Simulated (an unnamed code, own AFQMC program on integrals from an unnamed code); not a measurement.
# PtN₂ (triplet): AFQMC on the coupled-cluster ladder at angle Pt1–N2–N3 = 154.1°, def2-SVP, part 2 of 2

unnamed code, Gaussian basis, and an in-house AFQMC program on its integrals; all values are calculated; def2-SVP, frozen cores. Earlier steps stand in the parts before.

## (12) CCSDT(Q) on UHF

in.yaml

```yaml
crystal:
  periodic: [false, false, false]
  atoms:
    - {symbol: Pt, position_ang: [0.000000, 0.110720, 1.727905]}
    - {symbol: N, position_ang: [0.000000, -0.215178, -0.339273]}
    - {symbol: N, position_ang: [0.000000, 0.104458, -1.388632]}
basis:
  gaussian: {orbitals: def2-SVP}
magnetization: {spin_polarized: true, initial_magnetization: 2}
correlation: {method: ccsdt_q, electrons: outside_noble_gas}
```

Command:

```console
$ dft run in.yaml --threads 1 --pin off --events-out ev --progress --plain --max-ram 16896MiB --backend cuda --devices 0, --max-vram 18GiB
```

The program printed (excerpt; [...] marks lines left out):

```text
Functional definition: HF
  name "HF"
  cite "Fock, Z. Phys. 61, 126 (1930) doi:10.1007/BF01340294"
  parent pbe
[...]
1112 factors; integrals over basis functions are off by at most 1.7e-7 eV
[...]
mean field -6182.99963516 eV, -227.2210456045 hartree, gradient 2.6e-6 eV, S^2 2.011626; 22 other end points of the search recorded, 0 dependent functions left out
determinant -6182.99963516 eV, -227.2210456045 hartree, with singles and doubles -6197.25180726 eV, -227.7448032688 hartree
determinant -6182.77653787 eV, -227.2128469302 hartree, with singles and doubles -6197.14185999 eV, -227.7407627809 hartree
determinant -6182.77651167 eV, -227.2128459673 hartree, with singles and doubles -6197.14178274 eV, -227.7407599420 hartree
determinant -6182.54523914 eV, -227.2043468588 hartree, with singles and doubles -6196.84934086 eV, -227.7300129013 hartree
[...]
determinant -6182.77651167 eV, -227.2128459673 hartree, with singles and doubles -6197.14339179 eV, -227.7408190736 hartree
determinant -6182.54523914 eV, -227.2043468588 hartree, with singles and doubles -6196.84959874 eV, -227.7300223783 hartree
determinant -6182.52670260 eV, -227.2036656533 hartree, with singles and doubles -6196.83322589 eV, -227.7294206872 hartree
6 core orbitals not correlated: weight in the atoms' cores, before any rotation towards them, 0.999 or more for the frozen orbitals, at most 0.000 for the correlated occupied ones
reference -6182.99963516 eV, -227.2210456045 hartree; 11, 9 occupied and 43, 45 virtual orbitals, 1112 factors
second order -14.42447572 eV of doubles, -0.00000000 eV of singles
cycle   1  -13.66637888 eV  change    7.6e-1 eV  update   1.3e-1
[...]
cycle  42  -14.77201089 eV  change   -3.0e-7 eV  update   2.4e-6
perturbative correction -0.06209062 eV, -0.0022817883 hartree
Total energy: -6197.83373667 eV, -227.7661887800 hartree
```

Wall time 45 s (1 × NVIDIA H100 80GB HBM3 with 1 thread of AMD EPYC 7R13 (Zen 3), shared host); peak host memory 1.7 GiB.

From the report: ⟨S²⟩ of the determinant 2.012 (pure triplet: 2.00); correlation -14.8341 eV; T1 0.019; largest double amplitude 0.08.

## (13) Phaseless AFQMC, CISD trial on UHF

It reads the integrals that the CCSD(T) run on this determinant wrote.

Command:

```console
$ afqmc ham --method phaseless --trial cisd --walkers 4000 --populations 20 --least-time 60 --time-step 0.005 --steps-per-block 50 --equilibration-blocks 40 --max-blocks 4000 --target-error 0.00027 --factor-cut 1e-05 --start spin_pure --seed 1027 --release-times 0.24,0.6,1.2,1.8,2.6 --release-step 0.04 --release-every 4 --taylor-order 6
```

The program printed:

```text
orbitals 54  electrons 11 9  factors 446 of 610
reference energy -227.22104160 Eh
CCSD correlation -0.52379160 Eh in 26 cycles, weight of the determinant in the CISD state 0.8307
energy of the start -227.743795 Eh
 block  time / (1/Eh)  mean weight  energy / Eh
     1     0.250  0.9998  -227.732179
     2     0.500  0.9998  -227.742844
     3     0.750  0.9999  -227.749740
     4     1.000  1.0001  -227.754009
     5     1.250  1.0001  -227.754887
     6     1.500  1.0000  -227.758821
     7     1.750  1.0006  -227.761682
     8     2.000  1.0000  -227.762959
     9     2.250  0.9999  -227.761670
    10     2.500  1.0003  -227.767832
    13     3.250  1.0001  -227.764897
    17     4.250  1.0003  -227.767505
    21     5.250  0.9997  -227.769254
    25     6.250  1.0001  -227.763007
    29     7.250  0.9998  -227.766750
    33     8.250  1.0003  -227.771123
    37     9.250  0.9996  -227.767312
    41    10.250  0.9999  -227.767986
    45    11.250  0.9999  -227.765404
    49    12.250  1.0000  -227.764932
    53    13.250  1.0001  -227.765122
    57    14.250  1.0002  -227.761563
    61    15.250  1.0003  -227.762606
    65    16.250  0.9995  -227.763202
    69    17.250  0.9997  -227.764000
    73    18.250  0.9996  -227.762441
    77    19.250  0.9997  -227.765112
    81    20.250  1.0006  -227.766981
    85    21.250  1.0002  -227.765582
    89    22.250  0.9998  -227.765031
    93    23.250  0.9999  -227.763343
    97    24.250  1.0005  -227.762736
   101    25.250  1.0001  -227.764628
   105    26.250  1.0002  -227.763284
   109    27.250  0.9997  -227.765013
   113    28.250  1.0002  -227.765053
   117    29.250  0.9997  -227.765367
   121    30.250  1.0002  -227.765282
   125    31.250  1.0003  -227.762462
   129    32.250  0.9997  -227.764770
   133    33.250  1.0006  -227.762312
   137    34.250  1.0002  -227.764264
   141    35.250  1.0002  -227.761449
   145    36.250  0.9997  -227.764044
   149    37.250  1.0000  -227.764863
   153    38.250  1.0006  -227.766182
   157    39.250  1.0000  -227.761780
   161    40.250  1.0002  -227.762890
   165    41.250  1.0001  -227.765678
   169    42.250  1.0001  -227.765518
   173    43.250  1.0003  -227.762675
   177    44.250  0.9997  -227.764922
error from the spread of 20 populations
released: time / (1/Eh)  energy / Eh  error  mean overlap
  0.24  -227.765457  0.000205  0.9967
  0.60  -227.765828  0.000234  0.9931
  1.20  -227.765875  0.000280  0.9952
  1.80  -227.766366  0.000401  0.9927
  2.60  -227.756782  0.009044  0.9974
energy -227.764265 +/- 0.000231 Eh
```

Hardware: 1 × NVIDIA H100 80GB HBM3 with 2 threads of AMD EPYC 7R13 (Zen 3), shared host.

Energy -6197.7814 ± 0.0063 eV. Caveats: constraint bias not in the error.

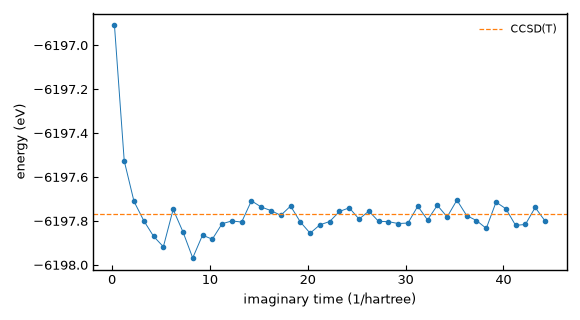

Block energies along the walk.

## (14) Phaseless AFQMC, single-determinant trial on UHF

It reads the integrals that the CCSD(T) run on this determinant wrote.

Command:

```console
$ afqmc ham --method phaseless --trial hf --walkers 4000 --populations 20 --least-time 40 --time-step 0.005 --steps-per-block 20 --equilibration-blocks 160 --max-blocks 4000 --target-error 0.00135 --factor-cut 1e-05 --start spin_pure --seed 8128 --taylor-order 6
```

The program printed:

```text
orbitals 54  electrons 11 9  factors 446 of 610
reference energy -227.22104160 Eh
CCSD correlation -0.52379160 Eh in 26 cycles, weight of the determinant in the CISD state 0.8307
energy of the start -227.221375 Eh
 block  time / (1/Eh)  mean weight  energy / Eh
     1     0.100  1.0031  -227.372938
     2     0.200  1.0044  -227.476149
     3     0.300  1.0043  -227.553675
     4     0.400  1.0035  -227.601739
     5     0.500  1.0037  -227.638463
     6     0.600  1.0029  -227.663780
     7     0.700  1.0018  -227.683788
     8     0.800  1.0021  -227.696497
     9     0.900  1.0015  -227.708740
    10     1.000  1.0005  -227.715550
    15     1.500  1.0009  -227.745919
    22     2.200  0.9998  -227.756430
    29     2.900  0.9998  -227.759866
    36     3.600  0.9998  -227.763428
    43     4.300  1.0000  -227.762261
    50     5.000  0.9994  -227.755404
    57     5.700  0.9997  -227.757948
    64     6.400  0.9995  -227.761792
    71     7.100  1.0000  -227.776955
    78     7.800  1.0000  -227.762832
    85     8.500  1.0000  -227.747762
    92     9.200  0.9998  -227.752318
    99     9.900  1.0005  -227.780841
   106    10.600  1.0004  -227.759477
   113    11.300  0.9998  -227.760320
   120    12.000  0.9997  -227.765936
   127    12.700  1.0000  -227.767979
   134    13.400  1.0002  -227.777054
   141    14.100  0.9995  -227.764126
   148    14.800  1.0003  -227.770150
   155    15.500  0.9997  -227.765410
   162    16.200  0.9997  -227.759934
   169    16.900  0.9992  -227.754114
   176    17.600  1.0001  -227.766387
   183    18.300  1.0004  -227.775569
   190    19.000  1.0002  -227.760584
   197    19.700  1.0000  -227.764225
   204    20.400  0.9998  -227.767380
   211    21.100  0.9996  -227.756640
   218    21.800  1.0004  -227.762162
   225    22.500  1.0000  -227.762103
   232    23.200  1.0004  -227.763972
   239    23.900  0.9999  -227.757364
   246    24.600  1.0006  -227.755914
   253    25.300  1.0000  -227.773734
   260    26.000  1.0001  -227.769869
   267    26.700  0.9998  -227.771065
   274    27.400  1.0005  -227.782339
   281    28.100  1.0006  -227.780570
error from the spread of 20 populations
energy -227.766308 +/- 0.001753 Eh
```

Energy -6197.8370 ± 0.0477 eV. Caveats: constraint bias not in the error.

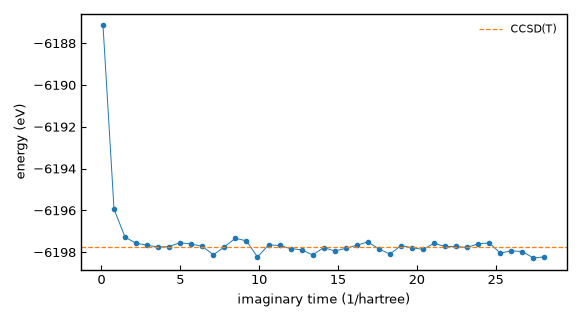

Block energies along the walk.

## (15) AFQMC on the ladder

On the ROHF determinant, counted from CCSDT(Q) (a yardstick, not exact):

```
                                                level  energy (eV)  from CCSDT(Q) (kJ/mol)  statistical error (kJ/mol)
                                                   HF   -6182.9253                 +1434.5                                     
                                                  MP2   -6197.3941                   +38.5                                     
                                                 CCSD   -6197.2140                   +55.8                                     
                                              CCSD(T)   -6197.7324                    +5.8                                     
                                             CCSDT(Q)   -6197.7927                     0.0                                     
Phaseless AFQMC, CISD trial, step 0.005, 4000 walkers   -6197.7480                    +4.3                         0.6
```

On the UHF determinant, counted from CCSDT(Q) (a yardstick, not exact):

| level | energy (eV) | from CCSDT(Q) (kJ/mol) | statistical error (kJ/mol) |
| --- | --- | --- | --- |
| HF | -6182.9995 | +1431.3 |  |
| MP2 | -6197.4240 | +39.5 |  |
| CCSD | -6197.2526 | +56.1 |  |
| CCSD(T) | -6197.7695 | +6.2 |  |
| CCSDT(Q) | -6197.8337 | 0.0 |  |
| Phaseless AFQMC, CISD trial, step 0.005, 4000 walkers | -6197.7814 | +5.1 | 0.6 |
| Phaseless AFQMC, single-determinant trial, step 0.005, 4000 walkers | -6197.8370 | -0.3 | 4.6 |

The functionals' totals stand on their own zeros and serve differences with other points: PBE -6221.408 eV; r2SCAN -6223.076 eV; PBE0 -6219.735 eV; B3LYP -6224.531 eV; wB97M-V -6220.017 eV; B2PLYP -6214.135 eV.

## (16) Results

What follows sums up all 2 parts.

| quantity | value |
| --- | --- |
| CCSD(T) on ROHF from CCSDT(Q) | +5.8 kJ/mol |
| Phaseless AFQMC, CISD trial on ROHF from CCSDT(Q) | +4.3 ± 0.6 kJ/mol |
| CCSD(T) on UHF from CCSDT(Q) | +6.2 kJ/mol |
| Phaseless AFQMC, CISD trial on UHF from CCSDT(Q) | +5.1 ± 0.6 kJ/mol |
| Phaseless AFQMC, single-determinant trial on UHF from CCSDT(Q) | -0.3 ± 4.6 kJ/mol |

On ROHF the phaseless walk with the CISD trial lies +4.3 kJ/mol from CCSDT(Q), 7 times its error bar. On UHF the phaseless walk with the CISD trial lies +5.1 kJ/mol from CCSDT(Q), 8 times its error bar. Error bars are statistical and leave out the constraint, the time step and what remains of the start. Pt carries a core potential, and spin-orbit coupling is left out.
